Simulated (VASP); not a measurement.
# Bands of Mo along high-symmetry lines

Mo (space group Im3̄m, No. 229); a = 3.229 Å. The plot shows bands taken from a PBE calculation by VASP (17 × 17 × 17 k-points). Zero is the Fermi level.

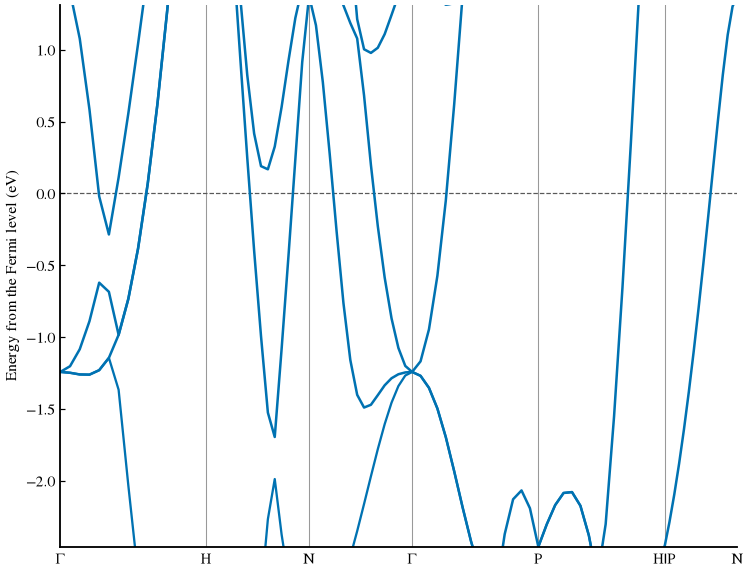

There is no gap: three bands pass through the Fermi level on the path. The lowest of them runs from −2.77 eV between P and Γ (about 40 % of the way from P) to 3.56 eV at H. Another, higher up, runs from −1.24 eV at Γ to 3.56 eV at H. The run leaves out spin–orbit coupling, which splits some of these bands by up to a few tenths of an eV.

Cost of the run (VASP, SCF and bands, PBE, Mo, 1 atom, k-mesh 17×17×17, cutoff 400 eV): 11 s of wall time on 2 MPI ranks of Intel Xeon Platinum 8488C (Sapphire Rapids), shared host.
